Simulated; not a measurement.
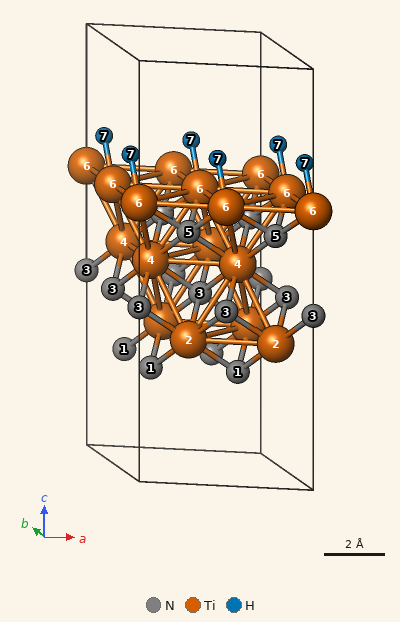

Fig. 1: The structure as given in the input (ball-and-stick view of the 2 × 2 repeat of the cell, with the vacuum cut short, seen slightly off an axis; atoms are numbered from 1 in the order of the input).

Geometry relaxation, with input and output: Ti3HN3 (part 1 of 2)

System: Ti3HN3 (slab, 7 atoms in the cell).
Method: DFT PBE, scalar-relativistic, plane waves, PAW, PAW set soft_1, no spin polarisation.

The structure derives from an entry of the Crystallography Open Database. The input holds or restrains some coordinates. Figures and captions count atoms from 1; the log counts them from 0 in places.

### What the program printed
```
Engine: dft, x86_64-unknown-linux-gnu
Pseudopotentials: kind: paw
Pseudopotential: N, paw, valence charge 5, recommended cutoff 420 eV (normal), [file]
Pseudopotential: Ti, paw, valence charge 12, recommended cutoff 420 eV (normal), [file]
Pseudopotential: H, paw, valence charge 1, recommended cutoff 420 eV (normal), [file]
Functional definition: PBE
  parameter kappa = 0.804
  parameter beta = 0.06672455060314922
  exchange = pbe_x(kappa = kappa, mu = beta*pi^2/3)
  correlation = pbe_c(beta = beta)
Crystal: 7 atoms, lattice volume = 168.318 Å³
Basis set: ecut = 420 eV, 3205 PW (Γ), exchange–correlation on 48×48×300 points (8 copies of the dense FFT grid, shifted against one another)
Bands: 33, of which v1, the nominal top of the filled ones, is band 26 counted from 1 (25 counted from 0)
Symmetry: 1 space group operations
Space group: P1 (ITA 1), of the structure as read, at distance tolerance 5.5e-5 Å
k-points: 41 of 81 (time reversal used)
Non-local potential: N, projectors of the file, l = 0: 2, l = 1: 2, l = 2: 1
Non-local potential: Ti, projectors of the file, l = 0: 3, l = 1: 2, l = 2: 3, l = 3: 1
Non-local potential: H, projectors of the file, l = 0: 2, l = 1: 1
PAW form: soft (Blöchl's): semilocal exchange-correlation on the pseudo side does not see the compensation charge
PAW one-centre angular grid: N, 110 points (default); XC on 64 Gauss nodes
PAW one-centre angular grid: Ti, 590 points (default); XC on 64 Gauss nodes
PAW one-centre angular grid: H, 110 points (default); XC on 64 Gauss nodes
Initial density: superposition of atomic densities (neutral atoms: chi_scale 0, normalization atom)
Initial wavefunctions: pseudopotential atomic-orbital guess
Functional: x = pbe(κ = 0.804, μ = 0.2195149727645171), c = pbe(β = 0.06672455060314922)
SCF iter   1: F=—  HF=-8680.730229 eV  |F-HF|=—  |Δ(HF+E_count)|=         —  Δρ=1.27e-1  dr2=5.30e1  ethr=3.10e-3  p=-0.000 e·Å  D=-2.37e-6 V/Å  ΔV_dip=0.00 eV  dr2_dipole=1.12e1  V_vac-E_F(+/−)=8.36/8.36 eV  ⟨swp⟩=8.0  Hψ=6988  notcnv=0
efield: sawtooth ramp at fractional position 0.8397 (placed from the atoms, in the widest stretch of the axis that holds none; the zero of the levels goes with the place), width 0.0400; the density the first Hamiltonian is built on has a dipole p = -0.000 e·Å; the dipole correction subtracts the counter field D = -2.37e-6 V/Å, which shifts the + side's vacuum level by +0.00 eV against the − side's; the planar-averaged density in the ramp window peaks in size at 4.1e-6 e/Å³
preconditioner: auto → LDOS  [insulator: Δε(μ)=0.135 eV  Ē_g=9.636 eV  σ=0.100 eV  W_gap=0.53  n_scr=14 (ndim 8)  ℏωp=15.1 eV  f_vac=0.533  D(μ)=1.59/eV (n_scr^D=8)  ε∞_Penn≈3.5  β→1.0]
SCF iter   2: F=—  HF=-8722.604851 eV  |F-HF|=—  |Δ(HF+E_count)|=    4.19e1  Δρ=3.32e-1  dr2=4.67e2  ethr=3.10e-3  p=0.545 e·Å  D=5.86e-1 V/Å  ΔV_dip=-12.64 eV  dr2_dipole=1.33e2  V_vac-E_F(+/−)=4.12/16.75 eV  ⟨swp⟩=6.8  Hψ=5109  notcnv=0  defer=86  recentre
SCF iter   3: F=—  HF=-8674.200056 eV  |F-HF|=—  |Δ(HF+E_count)|=    4.84e1  Δρ=4.87e-2  dr2=1.32e1  ethr=3.10e-3  p=0.050 e·Å  D=5.32e-2 V/Å  ΔV_dip=-1.15 eV  dr2_dipole=4.18e0  V_vac-E_F(+/−)=7.02/8.17 eV  ⟨swp⟩=5.4  Hψ=4332  notcnv=0  defer=46
SCF iter   4: F=—  HF=-8674.066240 eV  |F-HF|=—  |Δ(HF+E_count)|=   1.34e-1  Δρ=4.37e-2  dr2=1.49e1  ethr=3.10e-3  p=0.102 e·Å  D=1.10e-1 V/Å  ΔV_dip=-2.37 eV  dr2_dipole=2.51e0  V_vac-E_F(+/−)=5.47/7.84 eV  ⟨swp⟩=4.3  Hψ=3144  notcnv=0  defer=59
SCF iter   5: F=—  HF=-8673.038805 eV  |F-HF|=—  |Δ(HF+E_count)|=    1.03e0  Δρ=1.10e-2  dr2=1.33e0  ethr=3.10e-3  p=0.111 e·Å  D=1.19e-1 V/Å  ΔV_dip=-2.57 eV  dr2_dipole=4.01e-1  V_vac-E_F(+/−)=5.69/8.26 eV  ⟨swp⟩=2.9  Hψ=2752  notcnv=0  defer=62
SCF iter   6: F=—  HF=-8673.075165 eV  |F-HF|=—  |Δ(HF+E_count)|=   3.64e-2  Δρ=1.29e-2  dr2=1.12e0  ethr=2.55e-3  p=0.101 e·Å  D=1.08e-1 V/Å  ΔV_dip=-2.34 eV  dr2_dipole=3.80e-1  V_vac-E_F(+/−)=5.55/7.89 eV  ⟨swp⟩=3.5  Hψ=2312  notcnv=0  defer=59
SCF iter   7: F=—  HF=-8673.025313 eV  |F-HF|=—  |Δ(HF+E_count)|=   4.99e-2  Δρ=7.38e-3  dr2=5.78e-1  ethr=2.15e-3  p=0.109 e·Å  D=1.17e-1 V/Å  ΔV_dip=-2.53 eV  dr2_dipole=2.19e-1  V_vac-E_F(+/−)=5.54/8.07 eV  ⟨swp⟩=2.1  Hψ=1754  notcnv=0  defer=59
SCF iter   8: F=—  HF=-8673.003690 eV  |F-HF|=—  |Δ(HF+E_count)|=   2.16e-2  Δρ=1.59e-3  dr2=1.98e-2  ethr=1.11e-3  p=0.118 e·Å  D=1.27e-1 V/Å  ΔV_dip=-2.74 eV  dr2_dipole=6.25e-3  V_vac-E_F(+/−)=5.49/8.23 eV  ⟨swp⟩=2.8  Hψ=1674  notcnv=0  defer=59
SCF iter   9: F=—  HF=-8673.004653 eV  |F-HF|=—  |Δ(HF+E_count)|=   9.63e-4  Δρ=6.90e-4  dr2=2.11e-3  ethr=3.80e-5  p=0.120 e·Å  D=1.29e-1 V/Å  ΔV_dip=-2.79 eV  dr2_dipole=6.50e-4  V_vac-E_F(+/−)=5.48/8.26 eV  ⟨swp⟩=2.1  Hψ=2093  notcnv=0  defer=59
SCF iter  10: F=—  HF=-8673.004512 eV  |F-HF|=—  |Δ(HF+E_count)|=   1.42e-4  Δρ=1.36e-4  dr2=1.08e-4  ethr=4.05e-6  p=0.119 e·Å  D=1.28e-1 V/Å  ΔV_dip=-2.77 eV  dr2_dipole=3.94e-5  V_vac-E_F(+/−)=5.49/8.26 eV  ⟨swp⟩=2.3  Hψ=1894  notcnv=0  defer=59
SCF iter  11: F=—  HF=-8673.004525 eV  |F-HF|=—  |Δ(HF+E_count)|=   1.38e-5  Δρ=1.20e-4  dr2=1.49e-4  ethr=2.09e-7  p=0.119 e·Å  D=1.28e-1 V/Å  ΔV_dip=-2.77 eV  dr2_dipole=5.97e-5  V_vac-E_F(+/−)=5.49/8.25 eV  ⟨swp⟩=2.2  Hψ=2133  notcnv=0  defer=59
SCF iter  12: F=-8673.004515 eV  HF=-8673.004523 eV  |F-HF|=8.16e-6  |Δ(HF+E_count)|=   2.37e-6  Δρ=4.45e-5  dr2=7.14e-6  ethr=3.00e-8  p=0.120 e·Å  D=1.29e-1 V/Å  ΔV_dip=-2.77 eV  dr2_dipole=2.19e-6  V_vac-E_F(+/−)=5.49/8.26 eV  ⟨swp⟩=13.7  Hψ=7968  notcnv=0
SCF 1 converged in 12 iterations: F = -8673.004515 eV  dr2 = 7.14e-6
  greatest PAW one-centre occupation: 0.999 electrons in one spin orbital (limit 2), on the Ti atom at site 1 (counted from 0), in its partial waves of l = 0
relax step   1: F+E_penalty+E_count = -8673.00451488 eV  Δ(F+E_penalty+E_count) = +0.000e0 eV  max|allowed force component| = 1.064e-1 eV/Å  Δτ_max = 0.0000 Å  (12 SCF iters, dr2 threshold 1.56e-5 eV, accepted)
Initial density: handed on by an earlier stage of this run
Initial wavefunctions: those handed on with the density
iter 1 solved again at ethr=1.18e-5 eV; its pass at ethr=3.10e-3 eV (dr2=6.14e-3 eV) is discarded
SCF iter   1: F=—  HF=-8673.005471 eV  |F-HF|=—  |Δ(HF+E_count)|=         —  Δρ=9.54e-4  dr2=6.13e-3  ethr=1.18e-5  p=0.120 e·Å  D=1.29e-1 V/Å  ΔV_dip=-2.77 eV  dr2_dipole=1.49e-3  V_vac-E_F(+/−)=5.49/8.26 eV  ⟨swp⟩=1.0  Hψ=3690  notcnv=0
efield: sawtooth ramp at fractional position 0.8397 (handed on by an earlier solve), width 0.0400; the density the first Hamiltonian is built on has a dipole p = 0.120 e·Å; the dipole correction subtracts the counter field D = 1.29e-1 V/Å, which shifts the + side's vacuum level by -2.77 eV against the − side's; the planar-averaged density in the ramp window peaks in size at 4.2e-6 e/Å³
preconditioner: auto → LDOS  [metal: Δε(μ)=0.030 eV  Ē_g=7.439 eV  σ=0.100 eV  W_gap=0.16  n_scr=14 (ndim 8)  ℏωp=15.1 eV  f_vac=0.552  D(μ)=3.41/eV (n_scr^D=12)  β→1.0]
SCF iter   2: F=—  HF=-8673.005164 eV  |F-HF|=—  |Δ(HF+E_count)|=   3.06e-4  Δρ=2.82e-4  dr2=2.58e-4  ethr=1.18e-5  p=0.121 e·Å  D=1.31e-1 V/Å  ΔV_dip=-2.81 eV  dr2_dipole=4.65e-5  V_vac-E_F(+/−)=5.44/8.26 eV  ⟨swp⟩=2.0  Hψ=1373  notcnv=0
SCF iter   3: F=—  HF=-8673.005206 eV  |F-HF|=—  |Δ(HF+E_count)|=   4.18e-5  Δρ=1.96e-4  dr2=8.38e-5  ethr=4.96e-7  p=0.121 e·Å  D=1.30e-1 V/Å  ΔV_dip=-2.81 eV  dr2_dipole=1.35e-6  V_vac-E_F(+/−)=5.45/8.26 eV  ⟨swp⟩=3.0  Hψ=2361  notcnv=0
SCF iter   4: F=—  HF=-8673.005194 eV  |F-HF|=—  |Δ(HF+E_count)|=   1.20e-5  Δρ=4.43e-5  dr2=8.19e-6  ethr=1.61e-7  p=0.121 e·Å  D=1.30e-1 V/Å  ΔV_dip=-2.81 eV  dr2_dipole=2.56e-7  V_vac-E_F(+/−)=5.45/8.26 eV  ⟨swp⟩=2.0  Hψ=1824  notcnv=0
SCF iter   5: F=—  HF=-8673.005195 eV  |F-HF|=—  |Δ(HF+E_count)|=   7.39e-7  Δρ=2.03e-5  dr2=1.17e-6  ethr=1.57e-8  p=0.121 e·Å  D=1.30e-1 V/Å  ΔV_dip=-2.81 eV  dr2_dipole=5.60e-9  V_vac-E_F(+/−)=5.45/8.26 eV  ⟨swp⟩=2.6  Hψ=2247  notcnv=0
SCF iter   6: F=-8673.005195 eV  HF=-8673.005195 eV  |F-HF|=3.24e-7  |Δ(HF+E_count)|=   3.65e-7  Δρ=1.30e-5  dr2=4.54e-7  ethr=1.36e-9  p=0.121 e·Å  D=1.31e-1 V/Å  ΔV_dip=-2.81 eV  dr2_dipole=1.34e-8  V_vac-E_F(+/−)=5.44/8.26 eV  ⟨swp⟩=10.4  Hψ=6153  notcnv=0
SCF 2 converged in 6 iterations: F = -8673.005195 eV  dr2 = 4.54e-7
relax step   2: F+E_penalty+E_count = -8673.00519503 eV  Δ(F+E_penalty+E_count) = -6.802e-4 eV  max|allowed force component| = 4.502e-2 eV/Å  Δτ_max = 0.0215 Å  (6 SCF iters, dr2 threshold 7.08e-7 eV, accepted)
SCF iter   1: F=—  HF=-8673.005325 eV  |F-HF|=—  |Δ(HF+E_count)|=         —  Δρ=2.79e-4  dr2=5.19e-4  ethr=9.67e-6  p=0.121 e·Å  D=1.31e-1 V/Å  ΔV_dip=-2.81 eV  dr2_dipole=1.29e-4  V_vac-E_F(+/−)=5.44/8.26 eV  ⟨swp⟩=1.0  Hψ=2009  notcnv=0
efield: sawtooth ramp at fractional position 0.8397 (handed on by an earlier solve), width 0.0400; the density the first Hamiltonian is built on has a dipole p = 0.121 e·Å; the dipole correction subtracts the counter field D = 1.31e-1 V/Å, which shifts the + side's vacuum level by -2.81 eV against the − side's; the planar-averaged density in the ramp window peaks in size at 4.2e-6 e/Å³
preconditioner: auto → LDOS  [metal: Δε(μ)=0.039 eV  Ē_g=7.442 eV  σ=0.100 eV  W_gap=0.22  n_scr=14 (ndim 8)  ℏωp=15.1 eV  f_vac=0.552  D(μ)=3.26/eV (n_scr^D=12)  β→1.0]
SCF iter   2: F=—  HF=-8673.005302 eV  |F-HF|=—  |Δ(HF+E_count)|=   2.26e-5  Δρ=8.33e-5  dr2=2.82e-5  ethr=9.99e-7  p=0.121 e·Å  D=1.30e-1 V/Å  ΔV_dip=-2.80 eV  dr2_dipole=7.67e-6  V_vac-E_F(+/−)=5.46/8.26 eV  ⟨swp⟩=2.0  Hψ=1770  notcnv=0
SCF iter   3: F=—  HF=-8673.005337 eV  |F-HF|=—  |Δ(HF+E_count)|=   3.52e-5  Δρ=5.79e-5  dr2=8.97e-6  ethr=5.43e-8  p=0.121 e·Å  D=1.30e-1 V/Å  ΔV_dip=-2.80 eV  dr2_dipole=5.01e-7  V_vac-E_F(+/−)=5.45/8.26 eV  ⟨swp⟩=3.1  Hψ=2709  notcnv=0
SCF iter   4: F=—  HF=-8673.005336 eV  |F-HF|=—  |Δ(HF+E_count)|=   8.60e-7  Δρ=1.41e-5  dr2=8.20e-7  ethr=1.72e-8  p=0.121 e·Å  D=1.30e-1 V/Å  ΔV_dip=-2.80 eV  dr2_dipole=1.19e-8  V_vac-E_F(+/−)=5.46/8.26 eV  ⟨swp⟩=2.1  Hψ=1747  notcnv=0
SCF iter   5: F=-8673.005337 eV  HF=-8673.005337 eV  |F-HF|=1.09e-8  |Δ(HF+E_count)|=   1.11e-7  Δρ=5.45e-6  dr2=9.82e-8  ethr=1.92e-10  p=0.121 e·Å  D=1.30e-1 V/Å  ΔV_dip=-2.80 eV  dr2_dipole=3.24e-9  V_vac-E_F(+/−)=5.46/8.26 eV  ⟨swp⟩=8.7  Hψ=6103  notcnv=0
SCF 3 converged in 5 iterations: F = -8673.005337 eV  dr2 = 9.82e-8
relax step   3: F+E_penalty+E_count = -8673.00533661 eV  Δ(F+E_penalty+E_count) = -1.416e-4 eV  max|allowed force component| = 1.003e-3 eV/Å  Δτ_max = 0.0062 Å  (5 SCF iters, accepted)
```

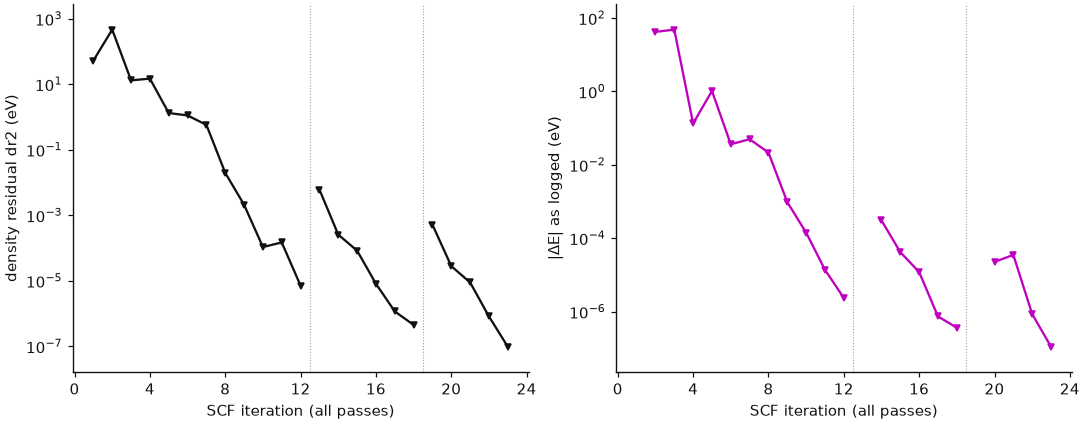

Fig. 2: Convergence of the self-consistent field: density residual dr2 and size of the energy change against the SCF iteration. The dotted lines part the SCF passes of the relaxation: geometry steps, rejected trials and re-solves on a re-selected basis. The passes take 12, 6 and 5 iterations.

The PBE relaxation behind this (7 atoms in its input) took 39 s of wall time on 2 threads of Intel Xeon Platinum 8259CL (Skylake/Cascade Lake), with a peak memory of 0.59 GiB. Command: `dft run input.yaml --threads 2 --pin off --max-ram 6144MiB --backend cpu --events-out ev --progress --plain --runs-dir out`. The host was shared, and the program was a development build.
